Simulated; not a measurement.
**Energy of WS2 along an even scaling of the cell**

System: WS2 (R3m, 3 atoms in the cell).
Method: Kohn-Sham DFT of a periodic cell, PBE, all-electron LAPW, scalar-relativistic, no spin polarisation.

The 7 runs differ only in the geometry, by an even scaling of the cell at fixed fractional positions. The structure derives from an entry of the Crystallography Open Database.

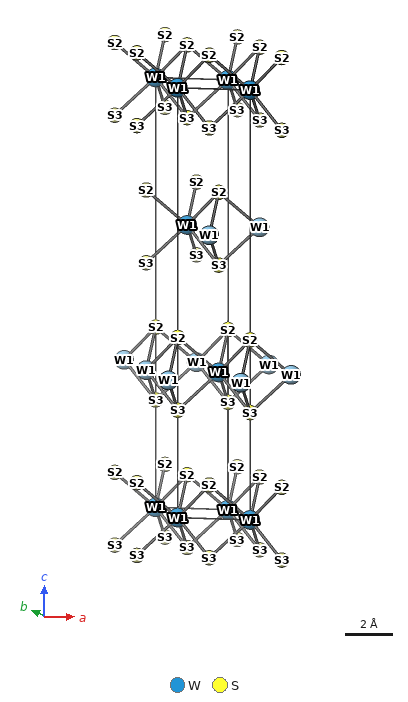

Figure 1. The structure of run 4 (ball-and-stick view of the cell 3 times as large as that of the calculation, set on its symmetry axes, seen slightly off an axis; neighbours outside the cell are drawn fainter; atoms are numbered from 1 in the order of the input).

**Input of run 4**
```yaml
crystal:
  lattice:
    - [1.579, 0.9116360751, 6.1633333333]
    - [-1.579, 0.9116360751, 6.1633333333]
    - [0.0, -1.8232721501, 6.1633333333]
  atoms:
    - { symbol: W, position: [0.0, 0.0, 0.0] }
    - { symbol: S, position: [0.581, 0.581, 0.581] }
    - { symbol: S, position: [0.7503, 0.7503, 0.7503] }
kpoints:
  mp_grid: { grid: [10, 10, 10] }
scf:
  occupations: { method: fermi_dirac, width: 0.05 }
hamiltonian:
  xc: pbe
  pseudopotentials: { kind: all_electron, lapw: { basis_error: 0.001 } }
output:
  forces: true
  stress: true
  eigenvalues: true
```

Command:
```bash
dft run input.yaml --threads 2 --pin off --max-ram 5120MiB --backend cpu --events-out ev --progress --plain --runs-dir out
```

Run 5 differs from it as follows:
```diff
-    - [1.579, 0.9116360751, 6.1633333333]
-    - [-1.579, 0.9116360751, 6.1633333333]
-    - [0.0, -1.8232721501, 6.1633333333]
+    - [1.5894572584, 0.917673576, 6.2041512999]
+    - [-1.5894572584, 0.917673576, 6.2041512999]
+    - [0.0, -1.835347152, 6.2041512999]
```

**Results, with one run withheld**

```tsv
run	volume per atom (Å³)	free energy per atom, from the lowest run given (meV)	pressure (GPa)	gap on the mesh (eV)
1	16.679	75.80	17.02	0.99
2	17.034	43.25	12.46	1.02
3	17.389	20.31	8.35	1.05
4	17.744	6.01	4.64	1.07
5	18.099	?	?	?
6	18.454	0.00	−1.70	1.10
7	18.809	6.82	−4.40	1.11
```

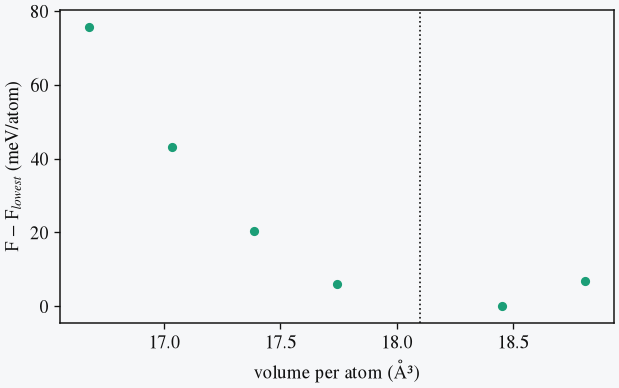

Figure 2. Free energy per atom of the runs given; the dotted line marks run 5.

What should run 5 give?

A cubic polynomial in V^(−2/3) (the Birch–Murnaghan form), fitted to the 6 runs given, misses them by under 0.01 meV per atom. With x = V^(−2/3) − 0.14747 Å⁻², it reads F = 8.7253 + 6159.6 x + 9.6866e+05 x² + 1.1342e+06 x³ (meV per atom). At run 5 it gives −0.50 meV per atom, and the run itself gives −0.50. The slope of the fit gives a pressure −dF/dV of 1.30 GPa there, and the run prints 1.31 GPa. The fit has its minimum at 18.248 Å³ per atom, where V d²F/dV² gives 156 GPa. Cell shape and fractional positions are held, so this is the stiffness under even scaling; the relaxed bulk modulus wasn't computed and can be far lower in a crystal of layers, chains or molecules like this one. The gap on the mesh goes, without turning, from 0.99 eV in run 1 to 1.11 eV in run 7; run 5 has 1.08 eV. These are gaps of this functional on this mesh, which can miss the band edges; they aren't the measured gap.

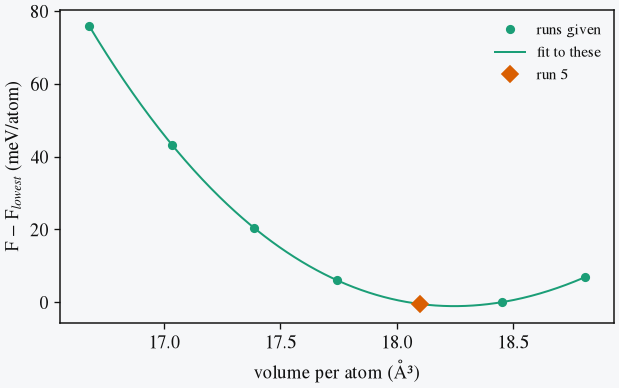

Figure 3. The fit and the withheld run.

**Output, shortened to warnings, some set-up lines, iterations and results (run 5)**
```
Basis set: ecut = 284.27437036960487 eV, 599 PW (Γ), FFT grids on a1−a3, a2−a3, a3, exchange–correlation at level 2
Symmetry: 6 space group operations
k-points: 116 of 1000 (time reversal used)
Initial density: superposition of atomic densities (chi_scale 0.1, normalization cell, long waves kept (reshape's long-wave potential 0.08 eV rms))
[...]
SCF iter   1: F=—  HF=-460930.392012 eV  |F-HF|=—  |Δ(HF+E_count)|=         —  Δρ=3.79e-2  dr2=8.74e-1  ethr=1.21e-3  ⟨swp⟩=2.0  Hψ=32830  notcnv=0
SCF iter   2: F=—  HF=-460930.113825 eV  |F-HF|=—  |Δ(HF+E_count)|=   2.78e-1  Δρ=1.86e-2  dr2=5.52e-1  ethr=1.21e-3  ⟨swp⟩=2.9  Hψ=15035  notcnv=0
SCF iter   3: F=—  HF=-460930.027388 eV  |F-HF|=—  |Δ(HF+E_count)|=   8.64e-2  Δρ=1.31e-2  dr2=9.71e-2  ethr=7.66e-4  ⟨swp⟩=3.0  Hψ=15418  notcnv=0
SCF iter   4: F=—  HF=-460930.010372 eV  |F-HF|=—  |Δ(HF+E_count)|=   1.70e-2  Δρ=6.76e-3  dr2=2.74e-2  ethr=1.35e-4  ⟨swp⟩=2.0  Hψ=14818  notcnv=0
SCF iter   5: F=—  HF=-460930.005656 eV  |F-HF|=—  |Δ(HF+E_count)|=         —  Δρ=1.61e-3  dr2=1.78e-3  ethr=2.47e-6  ⟨swp⟩=2.0  Hψ=25287  notcnv=0
SCF iter   6: F=—  HF=-460930.005870 eV  |F-HF|=—  |Δ(HF+E_count)|=   2.14e-4  Δρ=3.51e-4  dr2=1.71e-4  ethr=2.47e-6  ⟨swp⟩=3.0  Hψ=14582  notcnv=0
SCF iter   7: F=—  HF=-460930.005896 eV  |F-HF|=—  |Δ(HF+E_count)|=   2.58e-5  Δρ=9.44e-5  dr2=5.86e-6  ethr=2.38e-7  ⟨swp⟩=3.0  Hψ=14748  notcnv=0
SCF iter   8: F=—  HF=-460930.005910 eV  |F-HF|=—  |Δ(HF+E_count)|=   1.38e-5  Δρ=3.31e-5  dr2=7.71e-7  ethr=8.13e-9  ⟨swp⟩=3.0  Hψ=15189  notcnv=0
SCF iter   9: F=—  HF=-460930.005912 eV  |F-HF|=—  |Δ(HF+E_count)|=   2.04e-6  Δρ=9.78e-6  dr2=6.88e-8  ethr=1.07e-9  ⟨swp⟩=3.0  Hψ=15222  notcnv=0
SCF iter  10: F=-460930.005912 eV  HF=-460930.005912 eV  |F-HF|=2.33e-9  |Δ(HF+E_count)|=   8.08e-8  Δρ=5.06e-6  dr2=1.80e-8  ethr=9.55e-11  ⟨swp⟩=3.0  Hψ=15022  notcnv=0
SCF 1 converged in 10 iterations: F = -460930.005912 eV  dr2 = 1.80e-8
SCF converged after 10 iterations
Free energy (F): -460930.005912 eV
Harris-Foulkes:  -460930.005912 eV  (|F-HF|=2.33e-9)
Internal energy: -460930.005911 eV  (E = F + TS)
E sigma→0 (E₀):  -460930.005912 eV
Entropy (-TS):   -0.000000 eV (-0.000 meV/atom)
Fermi energy:    14.433181 eV
--- Per-component energies (eV) ---
  E_band       = -7373.817413
  E_kinetic    = 513706.028601
  E_xc         = -10229.945214
  E_electrostatic = -964406.089298  (all electrons and nuclei)
  E_smearing   = -0.000000  (= −TS)
  E_closure    = 0.000000  (closes the sum)
  E_atoms      = -460907.953505  (free atoms, spherical and without spin; not in F)
  Σ components = -460930.005912   (vs F -460930.005912, Δ=0.00e0)
  Basis errors (estimates in eV, not in F): energy 4.7e-4 per atom: plane waves 4.2e-4 (2.4e-4 summed), levels above the bands 1.6e-79, relativity 2.8e-8, radial functions 4.5e-5, core shells 2.3e-8; eigenvalues (radial functions only) 1.5e-6; not estimated: angular momenta, meshes, grids; target …
--- Forces (eV/Å), atoms counted from 1 ---
  atom   1  W      0.00000000    -0.00000000    -0.58277278
  atom   2  S     -0.00000000     0.00000000     0.42816382
  atom   3  S      0.00000000     0.00000000     0.15456995
  max |Σ_I F_I| component: 3.90e-5 eV/Å
--- Stress (GPa, compression-positive) ---
        1.236639       0.000000       0.000000
        0.000000       1.236639       0.000000
        0.000000       0.000000       1.448009
  P = ⅓ Tr σ = 1.3071 GPa (13.071 kbar)
```

Notes: Spin–orbit coupling is left out, which matters for W.

Run times: 7 timed runs behind this (PBE single point; inputs of 3 atoms) needed 52 to 61 s of wall time each (median 59 s), on 2 threads of Arm Neoverse V2. The hosts were shared, so the times are rough. The program was a development build.
